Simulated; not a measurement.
# SrFeO3: which magnetic order is lowest

Wanted: the moments of SrFeO3 and the energy of each order that was tried.

Calculated with an electronic-structure code; PBEsol with U = 4.5 eV on Fe d; plane-wave spin-polarised DFT, collinear, default PAW files, self-consistent single point.

**What experiment says.**

“Neutron diffraction study of spin and charge ordering in SrFeO(3-delta)” (2012, arxiv:1207.0921) reports for SrFeO3, cubic perovskite, by single-crystal neutron diffraction (floating-zone crystal annealed at 5 kbar oxygen, 2 K): moment (ordered Fe4+ moment in helical phase I) 2.96 ± 0.012 μB.

Most raw output is cut from this account.

## 1. Set-up

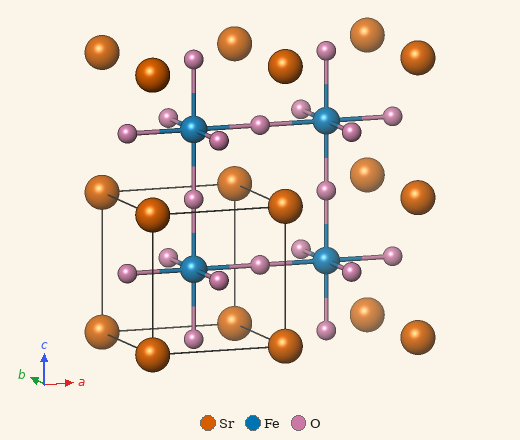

The cell as given, slightly off an axis (strontium orange, iron blue, oxygen pink). 2×1×2 cells are drawn. Some periodic images of atoms are drawn too.

## 2. Start 1: ferro +

The first start has every moment pointing the same way.

File input.yaml:

```yaml
crystal:
  lattice:
    - [3.8288137933, 0.0, 0.0]
    - [0.0, 3.8288137933, 0.0]
    - [0.0, 0.0, 3.8288137933]
  atoms:
    - { symbol: Sr, position: [0.0, 0.0, 0.0] }
    - { symbol: Fe, position: [0.5, 0.5, 0.5], spin: 4.0 }
    - { symbol: O, position: [0.0, 0.5, 0.5] }
    - { symbol: O, position: [0.5, 0.0, 0.5] }
    - { symbol: O, position: [0.5, 0.5, 0.0] }
magnetization:
  spin_polarized: true
kpoints:
  mp_grid: { grid: [8, 8, 8] }
hamiltonian:
  xc: pbesol
  hubbard: { sites: [{ species: Fe, l: d, u_eff: 4.5 }] }
scf:
  occupations: { method: fermi_dirac, width: 0.02 }
checkpoint:
  write: ground.run
  compress: false
  write_wavefunctions: false
  write_every: 100000
```

Started as:

```console
$ dft run input.yaml --threads 4 --pin off --max-ram 15360MiB --backend cpu --events-out ev --progress --plain --runs-dir out
```

Elapsed: 3.1 s, on 4 threads of Arm Neoverse V2, shared host; peak memory 0.43 GiB.

Site moment by atom:

```tsv
atom	site moment (μB)
Sr1	0.01
Fe2	3.41
O3	0.06
O4	0.06
O5	0.06
```

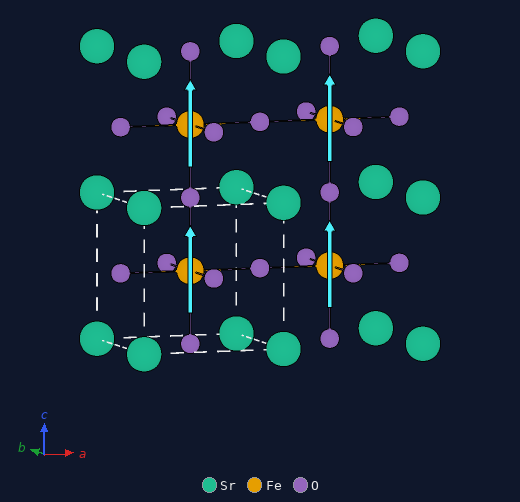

Site moment as arrows, the longest 3.41 μB. Up and down stand for the sign. Arrows give size and sign along the axis of quantisation, drawn up and down the page. 2×1×2 cells are drawn. Some periodic images of atoms are drawn too.

The run ends ferromagnetic, with moments up to 3.41 μB.

## 3. Run 2 (antiferro q=(1/2,1/2,1/2) +−)

Wavevectors q are in fractions of the reciprocal vectors of the first cell as typed.

Opposed moments come next; the k mesh has the same density, so that energies compare.

To compare like with like, the orbital state of the lowest run so far is carried over.

The cell is doubled to 10 atoms to hold this order.

File input.yaml:

```yaml
crystal:
  lattice:
    - [7.6576275866, 0.0, 0.0]
    - [3.8288137933, 3.8288137933, 0.0]
    - [3.8288137933, 0.0, 3.8288137933]
  atoms:
    - { symbol: Sr, position: [0.0, 0.0, 0.0] }
    - { symbol: Sr, position: [0.5, 0.0, 0.0] }
    - { symbol: Fe, position: [0.75, 0.5, 0.5], spin: 4.0 }
    - { symbol: Fe, position: [0.25, 0.5, 0.5], spin: -4.0 }
    - { symbol: O, position: [0.5, 0.5, 0.5] }
    - { symbol: O, position: [0.0, 0.5, 0.5] }
    - { symbol: O, position: [0.0, 0.0, 0.5] }
    - { symbol: O, position: [0.5, 0.0, 0.5] }
    - { symbol: O, position: [0.0, 0.5, 0.0] }
    - { symbol: O, position: [0.5, 0.5, 0.0] }
magnetization:
  spin_polarized: true
kpoints:
  mp_grid: { grid: [4, 8, 8] }
hamiltonian:
  xc: pbesol
  hubbard:
    occupation_matrices:
      a1_more:
        matrix:
          - [0.8749, 0.0, 0.0, 0.0, 0.0]
          - [0.0, 0.9972, 0.0, 0.0, 0.0]
          - [0.0, 0.0, 0.9972, 0.0, 0.0]
          - [0.0, 0.0, 0.0, 0.8749, 0.0]
          - [0.0, 0.0, 0.0, 0.0, 0.9972]
      a1_less:
        matrix:
          - [0.2989, 0.0, 0.0, 0.0, 0.0]
          - [0.0, 0.1797, 0.0, 0.0, 0.0]
          - [0.0, 0.0, 0.1797, 0.0, 0.0]
          - [0.0, 0.0, 0.0, 0.2989, 0.0]
          - [0.0, 0.0, 0.0, 0.0, 0.1797]
    sites:
      - { site: 2, l: d, u_eff: 4.5, starting_ns: [{ spin: up, occupation_matrix: a1_more }, { spin: down, occupation_matrix: a1_less }] }
      - { site: 3, l: d, u_eff: 4.5, starting_ns: [{ spin: up, occupation_matrix: a1_less }, { spin: down, occupation_matrix: a1_more }] }
scf:
  occupations: { method: fermi_dirac, width: 0.02 }
  lower_state_search: "off"
checkpoint:
  write: ground.run
  compress: false
  write_wavefunctions: false
  write_every: 100000
```

It took 3.1 s on 4 threads; peak memory 0.63 GiB; 12 s of CPU time.

Site moment by atom:

```tsv
atom	site moment (μB)
Sr1	0.00
Sr2	0.00
Fe3	3.30
Fe4	-3.30
O5	0.00
O6	0.00
O7	0.00
O8	0.00
O9	0.00
O10	0.00
```

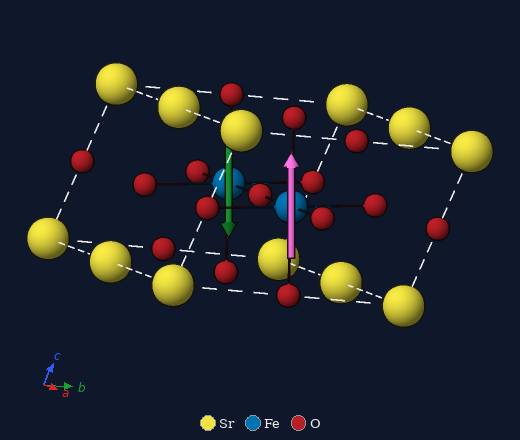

Site moment as arrows, the longest 3.30 μB. Up and down stand for the sign. Arrows give size and sign along the axis of quantisation, drawn up and down the page. The two directions have two colours. Some periodic images of atoms are drawn too.

The run ends antiferromagnetic, with moments up to 3.30 μB, 70.1 meV an atom above the first run in free energy.

## 4. Start 3: antiferro q=(0,1/2,1/2) +−

The density is converged from the given moments; the state reached depends on that start.

To compare like with like, the orbital state of the lowest run so far is carried over.

The cell is doubled to 10 atoms to hold this order.

This run holds the same structure in another cell (a 7.658 → 3.829 Å, b 5.415 → 7.658 Å, α 60.0 → 45.0°, β 45.0 → 90.0°, γ 45.0 → 90.0°).

input.yaml, the sections that differ from step 3:

```yaml
crystal:
  lattice:
    - [3.8288137933, 0.0, 0.0]
    - [0.0, 7.6576275866, 0.0]
    - [0.0, 3.8288137933, 3.8288137933]
  atoms:
    - { symbol: Sr, position: [0.0, 0.0, 0.0] }
    - { symbol: Sr, position: [0.0, 0.5, 0.0] }
    - { symbol: Fe, position: [0.5, 0.0, 0.5], spin: 4.0 }
    - { symbol: Fe, position: [0.5, 0.5, 0.5], spin: -4.0 }
    - { symbol: O, position: [0.0, 0.0, 0.5] }
    - { symbol: O, position: [0.0, 0.5, 0.5] }
    - { symbol: O, position: [0.5, 0.75, 0.5] }
    - { symbol: O, position: [0.5, 0.25, 0.5] }
    - { symbol: O, position: [0.5, 0.25, 0.0] }
    - { symbol: O, position: [0.5, 0.75, 0.0] }
kpoints:
  mp_grid: { grid: [8, 4, 8] }
# magnetization, hamiltonian, scf, checkpoint: as in step 3
```

Elapsed: 7.7 s, on 4 threads; peak memory 0.8 GiB.

Site moment by atom:

```tsv
atom	site moment (μB)
Sr1	0.00
Sr2	0.00
Fe3	3.32
Fe4	-3.32
O5	0.04
O6	-0.04
O7	0.00
O8	0.00
O9	0.00
O10	0.00
```

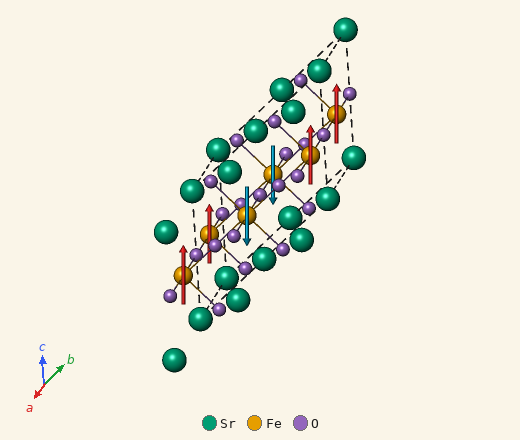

Site moment as arrows, the longest 3.32 μB. Up and down stand for the sign. Arrows give size and sign along the axis of quantisation, drawn up and down the page. The two directions have two colours. 2×1×1 cells are drawn. Some periodic images of atoms are drawn too.

The run ends antiferromagnetic, with moments up to 3.32 μB, 36.8 meV an atom above the first run in free energy.

## 5. Run 4 (antiferro q=(0,0,1/2) +−)

To compare like with like, the orbital state of the lowest run so far is carried over.

The cell is doubled to 10 atoms to hold this order.

This run holds the same structure in another cell (b 7.658 → 3.829 Å, c 5.415 → 7.658 Å, α 45.0 → 90.0°).

input.yaml, the sections that differ from step 4:

```yaml
crystal:
  lattice:
    - [3.8288137933, 0.0, 0.0]
    - [0.0, 3.8288137933, 0.0]
    - [0.0, 0.0, 7.6576275866]
  atoms:
    - { symbol: Sr, position: [0.0, 0.0, 0.0] }
    - { symbol: Sr, position: [0.0, 0.0, 0.5] }
    - { symbol: Fe, position: [0.5, 0.5, 0.25], spin: 4.0 }
    - { symbol: Fe, position: [0.5, 0.5, 0.75], spin: -4.0 }
    - { symbol: O, position: [0.0, 0.5, 0.25] }
    - { symbol: O, position: [0.0, 0.5, 0.75] }
    - { symbol: O, position: [0.5, 0.0, 0.25] }
    - { symbol: O, position: [0.5, 0.0, 0.75] }
    - { symbol: O, position: [0.5, 0.5, 0.0] }
    - { symbol: O, position: [0.5, 0.5, 0.5] }
kpoints:
  mp_grid: { grid: [8, 8, 4] }
# magnetization, hamiltonian, scf, checkpoint: as in step 4
```

Elapsed: 7.2 s, on 4 threads; peak memory 0.79 GiB; 28 s of CPU time.

The run ends antiferromagnetic, with moments up to 3.36 μB, 17.4 meV an atom above the first run in free energy.

## 6. Energies of the orders

Lowest of the starts tried; no proof of the ground state. Ranking, by row:

```tsv
typed order	final state	order kept	energy over the lowest (meV an atom)	energy (meV a magnetic atom)	largest moment (μB)	net moment (μB a cell)	atoms
ferro +	ferromagnetic	yes	0	0	3.409	4	5
antiferro q=(0,0,1/2) +-	antiferromagnetic	yes	17.45	87.22	3.356	0	10
antiferro q=(0,1/2,1/2) +-	antiferromagnetic	yes	36.78	183.9	3.321	0	10
antiferro q=(1/2,1/2,1/2) +-	antiferromagnetic	yes	70.07	350.3	3.296	0	10
```

## 7. Do the couplings give these energies?

Couplings from a run on the lowest state (constrained moments), the nearest shells, then any above a tenth of the largest J:

```tsv
pair	distance (Å)	mean J (meV)	range within the shell (meV)
Fe–Fe	3.83	20.7	0
Fe–Fe	5.41	-1.70	0
Fe–Fe	6.63	0.0859	0
Fe–Fe	7.66	2.85	0
Fe–Fe	8.56	-0.195	0
Fe–Fe	9.38	0.0138	0
```

With E = −Σ J e·e over ordered pairs, summed pair by pair out to 10.83 Å, the orders cost (meV a magnetic atom):

```tsv
typed order	self-consistent	from the couplings
ferro +	0.0	0.0
antiferro q=(0,0,1/2) +-	87.2	54.3
antiferro q=(0,1/2,1/2) +-	183.9	132.8
antiferro q=(1/2,1/2,1/2) +-	350.3	240.8
```

## 8. What came out

| Item | Value |
| --- | --- |
| lowest state found | ferromagnetic (typed ferro +) |
| largest site moment in that state | 3.41 μB |
| net moment a cell in that state | 4 μB |
| next state | antiferromagnetic, 87.2 meV a magnetic atom higher |

Of the runs that finished, the ferromagnetic state from the start «ferro +» lies lowest, with moments up to 3.41 μB, 87 meV a magnetic atom below the next, an antiferromagnetic state. The moments on Fe change by no more than 4 % between the orders, so they keep their size. The couplings rank the orders as the self-consistent runs do; the largest miss is 110 meV, on an order at 350 meV.

**Limits.** Only free energies at a smearing of 0.02 eV are compared; with states at the Fermi level the differences shift at zero width. Only 4 distinct end states were reached, which is no proof of the ground state: further patterns and wavevectors are not in the ranking. Computed site moments are spin alone, inside a sphere; measured ones hold the orbital part as well. The cell is a computed entry of a database, at its computed volume; whether it is the phase that this substance takes at low temperature was not checked, so the results belong to this structure alone.

Computed beside measured:

| quantity | measured | PBEsol with U = 4.5 eV on Fe d |
| --- | --- | --- |
| moment (Fe) (μB) | 2.96 | 3.41 (+15.2 %) |

Measured values from arxiv:1207.0921 (2012).

Verdict: The moment is off by +15.2 %. No cell relaxation is part of this session.

[Logs and program files are shortened in this print: banners, set-up blocks, solver, clock and traceback lines can be left out without a mark of their own.]

[Logs are printed without paths, hosts, clocks, repeated set-up lines and the standing remarks that a program may print on its own settings, such as how far it seeks lower states.]

[Hosts, paths, dates, database ids (printed as entryN), source tags and the programs' standing remarks are cut or masked in the printed files.]

[Where a cell is said to come from a database of computed structures, the database is the Materials Project.]
